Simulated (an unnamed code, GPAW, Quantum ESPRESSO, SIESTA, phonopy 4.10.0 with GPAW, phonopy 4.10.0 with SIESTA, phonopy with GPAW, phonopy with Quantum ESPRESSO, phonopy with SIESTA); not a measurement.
# N (P6_3/mmc): bases and programs for finite displacements, part 2 of 3

How far do programs and bases agree on the phonons of N (P6_3/mmc)?

Quantum ESPRESSO 7.5; DFT LDA, plane waves, GBRV ultrasoft pseudopotentials (first level; the others are named where they enter).

So far, highest frequency (cm⁻¹): step 5 (from forces to phonons, Quantum ESPRESSO LDA (own cell)) 2413.

### Step 7. Forces on displaced supercells, GPAW LDA (own cell)

Level of this step: DFT LDA, scalar-relativistic, plane waves, GPAW PAW setups (GPAW).

forces.py reads:

```python
import os
import numpy as np
from ase.io import read, write
from gpaw import GPAW, PW, FermiDirac
from glob import glob
from ase.parallel import parprint, world

def calculator(label):
    return GPAW(mode=PW(650), xc='LDA', kpts={'size': (3, 3, 2), 'gamma': True}, occupations=FermiDirac(0.01),
                convergence={'forces': 1e-4, 'density': 1e-7}, maxiter=200, txt=label + '.txt')

forces = []
for name in sorted(glob('POSCAR-*')):
    atoms = read(name, format='vasp')
    atoms.calc = calculator(name.replace('POSCAR', 'disp'))
    forces.append(atoms.get_forces())
    parprint(name, 'energy', round(atoms.get_potential_energy(), 6), 'eV  largest force', round(float(abs(forces[-1]).max()), 5), 'eV/A', flush=True)
if world.rank == 0:
    np.save('forces.npy', np.array(forces))
```

POSCAR reads:

```
N 
 1.0000000000000000
     3.4136833740901160    0.0000000000000000    0.0000000000000000
    -1.7068416870450580    2.9563365224386176    0.0000000000000000
     0.0000000000000000    0.0000000000000000    6.7543092999999983
 N  
   4
Direct
  0.3333333333333333  0.6666666666666667  0.3310856000000000
  0.3333333333333333  0.6666666666666667  0.1689144000000000
  0.6666666666666665  0.3333333333333334  0.8310856000000000
  0.6666666666666665  0.3333333333333334  0.6689144000000000
```

displace.py reads:

```python
import phonopy
from phonopy.interface.calculator import read_crystal_structure, write_supercells_with_displacements

cell, info = read_crystal_structure('POSCAR', interface_mode='vasp')
ph = phonopy.Phonopy(cell, supercell_matrix=[2, 2, 2], primitive_matrix='P')
ph.generate_displacements(distance=0.01)
write_supercells_with_displacements('vasp', ph.supercell, ph.supercells_with_displacements)
ph.save('phonopy_disp.yaml')
print(len(ph.supercells_with_displacements), 'displaced supercells of', len(ph.supercell), 'atoms')
```

Command:

```bash
python displace.py
mpirun -n 4 gpaw python forces.py
```

Output:

```text
POSCAR-001 energy -282.975864 eV  largest force 1.33361 eV/A
POSCAR-002 energy -282.976543 eV  largest force 1.31552 eV/A
```

Worked out from the results:

```yaml
net_force_left_over_by_displaced_cell: 3.00e-5, 3.10e-4 eV/Å
```

The largest force component is 1.3 eV/Å. The forces are taken at 650 eV, well under the cutoff of the relaxation, so they carry a larger basis error.

### Step 8. From forces to phonons, GPAW LDA (own cell)

phonons.py reads:

```python
import numpy as np
import phonopy

ph = phonopy.load('phonopy_disp.yaml', produce_fc=False, is_nac=False)
f = np.load('forces.npy')
ph.forces = f - f.mean(axis=1, keepdims=True)
ph.produce_force_constants()
ph.symmetrize_force_constants()
ph.run_mesh([2, 2, 2], is_gamma_center=True)
for q, w, x in zip(ph.mesh.qpoints, ph.mesh.weights, ph.mesh.frequencies):
    print('q', np.round(q, 4), 'weight', w, 'THz', np.round(x, 3))
ph.run_mesh([15, 15, 15], is_gamma_center=True)
ph.run_thermal_properties(temperatures=[100, 300], cutoff_frequency=0.05)
for t, F, S, C in zip(*ph.thermal_properties.thermal_properties):
    print(f'T {t:.0f} K  F {F:.3f} kJ/mol  S {S:.3f} J/K/mol  Cv {C:.3f} J/K/mol')
```

Command:

```bash
python phonons.py
```

Output:

```text
q [0. 0. 0.] weight 1 THz [-2.203 -2.203 -0.     0.     0.     2.803  2.803  3.368  3.707  3.707
 71.957 72.013]
q [-0.5  0.   0. ] weight 3 THz [-3.036 -2.786 -1.434  1.134  2.917  3.205  3.317  3.417  3.822  3.997
 71.914 71.916]
q [ 0.   0.  -0.5] weight 1 THz [-1.29  -1.29  -1.29  -1.29   2.482  2.482  3.236  3.236  3.236  3.236
 71.976 71.976]
q [-0.5  0.  -0.5] weight 3 THz [-1.642 -1.642  1.107  1.107  2.13   2.13   3.452  3.452  3.717  3.717
 71.906 71.906]
T 100 K  F 30.331 kJ/mol  S 53.300 J/K/mol  Cv 50.662 J/K/mol
T 300 K  F 12.564 kJ/mol  S 114.660 J/K/mol  Cv 58.624 J/K/mol
```

Worked out from the results:

```
share of modes beyond 3i cm⁻¹ on the dense interpolated mesh       : 0.2394
lowest frequency on the path                                       : -112.9 cm⁻¹
highest optical zone-centre mode (no LO-TO term)                   : 2402 cm⁻¹
lowest optical zone-centre mode                                    : -73.47 cm⁻¹
lowest mode on the q mesh (acoustic ones at the zone centre apart) : -101.3 cm⁻¹
```

No LO-TO term; unit eigenvectors of the mass-weighted matrix. Modes at Γ (negative means imaginary):

```csv
mode,frequency (cm⁻¹)
1,-73.5
2,-73.5
3,0.0
4,0.0
5,0.0
6,93.5
7,93.5
8,112.3
9,123.7
10,123.7
11,2400.2
12,2402.1
```

Frequencies (cm⁻¹) at each irreducible wavevector; negative means imaginary. Frequencies by wavevector:

```csv
q (fractions),star,mode 1,mode 2,mode 3,mode 4,mode 10,mode 11,mode 12
0 0 0,1,-73.47,-73.47,0,0,123.7,2400,2402
-0.5 0 0,3,-101.3,-92.92,-47.83,37.84,133.3,2399,2399
0 0 -0.5,1,-43.04,-43.04,-43.04,-43.04,107.9,2401,2401
-0.5 0 -0.5,3,-54.78,-54.78,36.93,36.93,124,2399,2399
```

Phonopy, no LO-TO term. Phonon branches along the path, in cm⁻¹:

```
    point  branch 1  branch 2  branch 3  branch 4  branch 9  branch 10  branch 11  branch 12
        Γ       -74       -74         0         0       124        124       2400       2402
        M      -101       -93       -48        38       128        133       2399       2399
        K      -113       -69       -69        66       120        138       2398       2398
        Γ       -74       -74         0         0       124        124       2400       2402
        A       -43       -43       -43       -43       108        108       2401       2401
        L       -55       -55        37        37       124        124       2398       2398
        H       -49       -49        44        44       125        125       2398       2398
        A       -43       -43       -43       -43       108        108       2401       2401
jump to L       -55       -55        37        37       124        124       2398       2398
        M      -101       -93       -48        38       128        133       2399       2399
jump to H       -49       -49        44        44       125        125       2398       2398
        K      -113       -69       -69        66       120        138       2398       2398
```

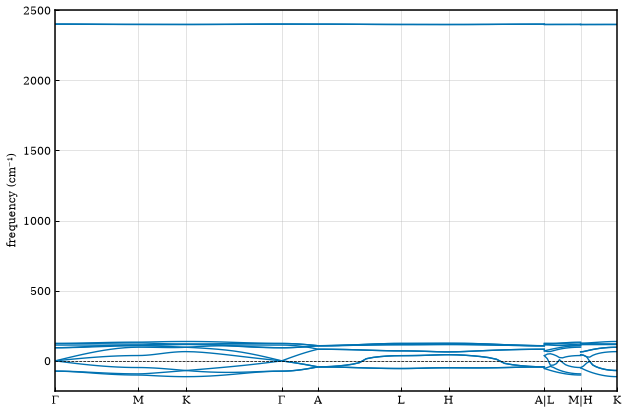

Phonon branches along the path.

The thermal lines of the log leave the imaginary modes out and are not taken as results.

The highest mode goes from 2413 cm⁻¹ in the first level to 2402 cm⁻¹, in a cell 5.8 % smaller.

### Step 9. Side by side: Quantum ESPRESSO LDA GBRV ultrasoft 45 (own cell) and GPAW LDA 650 (own cell)

Modes are matched by rank at each shared wavevector, so modes of unlike symmetry can be paired where their order differs.

Worked out from the results:

- root-mean-square difference: 18.84 cm⁻¹
- largest difference: 57.51 cm⁻¹
- root-mean-square difference on the path: 17.7 cm⁻¹
- largest difference on the path: 59.2 cm⁻¹

The 12 of 45 modes that differ most. Frequencies side by side:

| q (reciprocal lattice) | mode | Quantum ESPRESSO LDA GBRV ultrasoft 45 (own cell) (cm⁻¹) | GPAW LDA 650 (own cell) (cm⁻¹) |
| --- | --- | --- | --- |
| 0 0 0 | 9 | 100.2 | 123.7 |
| 0 0 0 | 10 | 100.2 | 123.7 |
| -0.5 0 0 | 5 | 78.73 | 97.29 |
| -0.5 0 0 | 9 | 107.2 | 127.5 |
| -0.5 0 0 | 10 | 110.8 | 133.3 |
| 0 0 -0.5 | 7 | 89.66 | 107.9 |
| 0 0 -0.5 | 8 | 89.66 | 107.9 |
| 0 0 -0.5 | 9 | 89.66 | 107.9 |
| -0.5 0 -0.5 | 3 | -20.58 | 36.93 |
| -0.5 0 -0.5 | 4 | -20.58 | 36.93 |
| -0.5 0 -0.5 | 9 | 105.1 | 124 |
| -0.5 0 -0.5 | 10 | 105.1 | 124 |

Lines: Quantum ESPRESSO LDA GBRV ultrasoft 45 (own cell). Phonon branches along the path, in cm⁻¹:

```csv
point,branch 1,branch 2,branch 3,branch 4,branch 9,branch 10,branch 11,branch 12
Γ,-86,-86,0,0,100,100,2411,2413
M,-105,-95,-49,30,107,111,2410,2410
K,-115,-71,-71,50,104,117,2410,2410
Γ,-86,-86,0,0,100,100,2411,2413
A,-55,-55,-55,-55,90,90,2412,2412
L,-64,-64,-21,-21,105,105,2410,2410
H,-62,-62,31,31,107,107,2410,2410
A,-55,-55,-55,-55,90,90,2412,2412
L,-64,-64,-21,-21,105,105,2410,2410
M,-105,-95,-49,30,107,111,2410,2410
H,-62,-62,31,31,107,107,2410,2410
K,-115,-71,-71,50,104,117,2410,2410
```

The same for GPAW LDA 650 (own cell):

(Unchanged from step 8.)

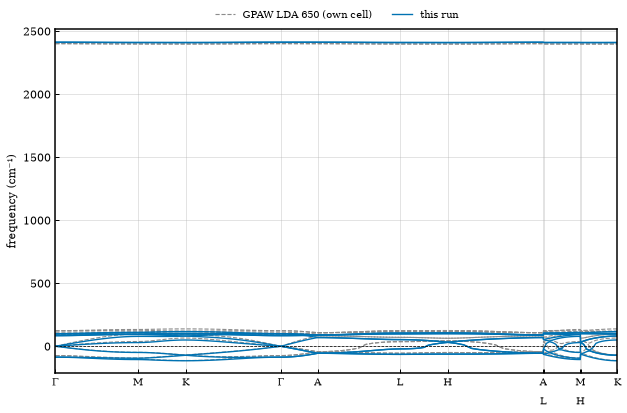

Phonon branches along the path; dashed: GPAW LDA 650 (own cell).

Differences on the mesh leave out the acoustic modes at Γ and count each listed wavevector once.

The largest difference on the solved modes is 57.5 cm⁻¹, 2.4 % of the first level's highest frequency, between 21i and 37 cm⁻¹ as paired by rank.

### Step 10. The level's own cell, SIESTA LDA SZP

A level has its own equilibrium cell, which is sought here; levels that aren't relaxed below take the first one's cell. Strictly confined atomic orbitals (SZP) keep the basis small; forces then carry an error of the basis and a ripple from the real-space grid.

This step: DFT LDA, numerical atomic orbitals (SZP), PseudoDojo norm-conserving pseudopotentials converted to PSML (SIESTA 5.4.2).

relax.py reads:

```python
import os
import numpy as np
from ase.io import read, write
from ase.units import Rydberg
from ase.calculators.siesta import Siesta
from ase.calculators.siesta.parameters import Species
from ase.constraints import FixSymmetry
from ase.optimize import BFGS
from ase.filters import FrechetCellFilter

def calculator(label):
    return Siesta(label='siesta', directory=label, command='mpirun -n 4 siesta < PREFIX.fdf > PREFIX.out', xc='PW92', basis_set='SZP',
                  energy_shift=0.01 * Rydberg, mesh_cutoff=800 * Rydberg, spin='non-polarized', pseudo_path=os.path.abspath('pseudo'), symlink_pseudos=True,
                  species=[Species(symbol=e, basis_set='SZP', pseudopotential=e + '.psml') for e in ['N']],
                  fdf_arguments={'kgrid.MonkhorstPack': ['6 0 0 0.0', '0 6 0 0.0', '0 0 4 0.0'], 'SCF.DM.Tolerance': 1e-6, 'MaxSCFIterations': 200, 'SCF.MustConverge': True,
                                 'ElectronicTemperature': '0.01 eV', 'SCF.Mixer.Weight': 0.2, 'SCF.Mixer.History': 8, 'Diag.ParallelOverK': True,
                                 'Grid.CellSampling': ['0.5 0.5 0.0', '0.5 0.0 0.5', '0.0 0.5 0.5']})

atoms = read('POSCAR')
atoms.set_constraint(FixSymmetry(atoms, symprec=1e-3))
atoms.calc = calculator('relax')
opt = BFGS(FrechetCellFilter(atoms), trajectory='relax.traj')
if not opt.run(fmax=0.002, steps=80):
    raise RuntimeError('relaxation not converged')
print('cell', atoms.cell.cellpar().round(4), 'volume per atom', round(atoms.get_volume() / len(atoms), 4))
```

POSCAR reads:

```
N 
 1.0000000000000000
     3.5028305010675518    0.0000000000000000    0.0000000000000000
    -1.7514152255337760    3.0335402135092311    0.0000000000000000
     0.0000000000000000    0.0000000000000000    6.8094941999999978
 N  
   4
Direct
  0.3333333333333333  0.6666666666666666  0.3308793000000000
  0.3333333333333333  0.6666666666666666  0.1691207000000000
  0.6666666666666666  0.3333333333333333  0.8308793000000000
  0.6666666666666666  0.3333333333333333  0.6691207000000000
```

Command:

```bash
python relax.py
```

Output:

```text
[clock times left out]
Step          Energy          fmax
BFGS:    0    -1119.124808        8.801735
BFGS:    1    -1116.534839       11.508694
BFGS:    2    -1119.351427        4.939458
[...]
BFGS:   21    -1119.997903        0.015960
BFGS:   22    -1119.997906        0.000736
cell [  2.8579   2.8579   6.6041  90.      90.     120.    ] volume per atom 11.6783
```

Relaxation path (22 of 23):

```csv
step,energy less that of the first step (eV),largest force (eV/Å),volume (Å³)
1,0.0000,8.8017,72.36
2,2.5900,11.3250,73.39
3,-0.2266,4.9224,72.40
4,-0.0271,8.6617,71.61
5,-0.5064,1.1245,71.83
6,-0.5227,0.1958,71.57
7,-0.5294,0.2876,71.16
8,-0.5422,0.8333,70.13
9,-0.5815,1.9342,66.50
10,-0.6487,3.2305,59.40
11,-0.7132,3.1737,53.87
13,-0.8026,0.0126,51.99
14,-0.8035,0.0565,51.37
15,-0.8039,0.0680,51.23
16,-0.8116,0.2053,49.49
17,-0.8235,0.3410,47.48
18,-0.8428,0.4565,44.40
19,-0.8599,0.1927,44.91
20,-0.8726,0.1068,46.77
21,-0.8730,0.0441,46.53
22,-0.8731,0.0165,46.72
23,-0.8731,0.0008,46.71
```

```csv
cell as run,before,after,change
a (Å),3.503,2.858,-18.4 %
b (Å),3.503,2.858,-18.4 %
c (Å),6.809,6.604,-3.0 %
volume (Å³/atom),18.09,11.68,-35.4 %
```

The atoms that moved most (Å, as changes of fractional coordinates times the final cell):

```csv
atom,dx,dy,dz,length
N4,0.000,0.000,-0.046,0.046
N1,0.000,0.000,0.046,0.046
N3,0.000,0.000,0.046,0.046
N2,0.000,0.000,-0.046,0.046
```

Final coordinates:

```cif
data_structure
_symmetry_space_group_name_H-M 'P 1'
_symmetry_Int_Tables_number 1
_cell_length_a 2.8579
_cell_length_b 2.8579
_cell_length_c 6.6041
_cell_angle_alpha 90.000
_cell_angle_beta 90.000
_cell_angle_gamma 120.000
_cell_volume 46.71
loop_
_atom_site_label
_atom_site_type_symbol
_atom_site_fract_x
_atom_site_fract_y
_atom_site_fract_z
_atom_site_occupancy
N1 N 0.33333 0.66667 0.33778 1
N2 N 0.33333 0.66667 0.16222 1
N3 N 0.66667 0.33333 0.83778 1
N4 N 0.66667 0.33333 0.66222 1
```

Numbers from this step:

| Quantity | Value |
| --- | --- |
| volume per atom | 11.68 Å³ |

Its volume is 35.4 % below that of the first level, more than one functional should allow: the basis or the potentials of one of the two are at fault.

### Step 11. Forces on displaced supercells, SIESTA LDA SZP (own cell)

forces.py reads:

```python
import os
import numpy as np
from ase.io import read, write
from ase.units import Rydberg
from ase.calculators.siesta import Siesta
from ase.calculators.siesta.parameters import Species
from glob import glob

def calculator(label):
    return Siesta(label='siesta', directory=label, command='mpirun -n 4 siesta < PREFIX.fdf > PREFIX.out', xc='PW92', basis_set='SZP',
                  energy_shift=0.01 * Rydberg, mesh_cutoff=800 * Rydberg, spin='non-polarized', pseudo_path=os.path.abspath('pseudo'), symlink_pseudos=True,
                  species=[Species(symbol=e, basis_set='SZP', pseudopotential=e + '.psml') for e in ['N']],
                  fdf_arguments={'kgrid.MonkhorstPack': ['3 0 0 0.0', '0 3 0 0.0', '0 0 2 0.0'], 'SCF.DM.Tolerance': 1e-6, 'MaxSCFIterations': 200, 'SCF.MustConverge': True,
                                 'ElectronicTemperature': '0.01 eV', 'SCF.Mixer.Weight': 0.2, 'SCF.Mixer.History': 8, 'Diag.ParallelOverK': True,
                                 'Grid.CellSampling': ['0.5 0.5 0.0', '0.5 0.0 0.5', '0.0 0.5 0.5']})

forces = []
for name in sorted(glob('POSCAR-*')):
    atoms = read(name, format='vasp')
    atoms.calc = calculator(name.replace('POSCAR', 'disp'))
    forces.append(atoms.get_forces())
    print(name, 'energy', round(atoms.get_potential_energy(), 6), 'eV  largest force', round(float(abs(forces[-1]).max()), 5), 'eV/A', flush=True)
np.save('forces.npy', np.array(forces))
```

POSCAR reads:

```
N 
 1.0000000000000000
     2.8579021961136033    0.0000000000000000    0.0000000000000000
    -1.4289510980568016    2.4750159033657178    0.0000000000000000
     0.0000000000000000    0.0000000000000000    6.6040953000000000
 N  
   4
Direct
  0.3333333333333333  0.6666666666666665  0.3377839000000000
  0.3333333333333333  0.6666666666666665  0.1622161000000000
  0.6666666666666666  0.3333333333333333  0.8377839000000000
  0.6666666666666666  0.3333333333333333  0.6622161000000000
```

displace.py is that of step 7.

Command:

```bash
python displace.py
python forces.py
```

Output:

```text
POSCAR-001 energy -8959.978496 eV  largest force 1.01553 eV/A
POSCAR-002 energy -8959.97828 eV  largest force 1.08578 eV/A
```

Worked out from the results:

```yaml
net_force_left_over_by_displaced_cell: 1.30e-4, 1.60e-4 eV/Å
```

The largest force components lie between 1.0 and 1.1 eV/Å.

### Step 12. From forces to phonons, SIESTA LDA SZP (own cell)

phonons.py is that of step 8.

Command:

```bash
python phonons.py
```

Output:

```text
q [0. 0. 0.] weight 1 THz [-4.907 -4.907 -0.    -0.     0.     4.264  4.264  4.409  4.409  4.998
 63.049 63.347]
q [-0.5  0.   0. ] weight 3 THz [-6.222 -6.19  -4.547  2.368  4.82   5.18   5.394  5.652  5.737  6.384
 63.057 63.144]
q [ 0.   0.  -0.5] weight 1 THz [-3.478 -3.478 -3.478 -3.478  3.753  3.753  4.387  4.387  4.387  4.387
 63.183 63.183]
q [-0.5  0.  -0.5] weight 3 THz [-4.161 -4.161 -2.957 -2.957  2.443  2.443  5.266  5.266  6.586  6.586
 63.089 63.089]
T 100 K  F 30.410 kJ/mol  S 23.709 J/K/mol  Cv 35.246 J/K/mol
T 300 K  F 20.086 kJ/mol  S 73.303 J/K/mol  Cv 51.002 J/K/mol
```

Worked out from the results:

```yaml
share_of_modes_beyond_3i_cm_minus1_on_the_dense_interpolated_mesh: 0.2967
lowest_frequency_on_the_path: -222.9 cm⁻¹
highest_optical_zone_centre_mode_no_lo_to_term: 2113 cm⁻¹
lowest_optical_zone_centre_mode: -163.7 cm⁻¹
lowest_mode_on_the_q_mesh_acoustic_ones_at_the_zone_centre_apart: -207.6 cm⁻¹
```

(Part 2 of 3 ends here.)

[Host names and launcher messages were left out of these logs when they were recorded.]

[Logs are printed without paths, hosts, clocks, repeated set-up lines and the standing remarks that a program may print on its own settings, such as how far it seeks lower states.]

[Hosts, paths, dates, database ids (printed as entryN), source tags and the programs' standing remarks are cut or masked in the printed files.]
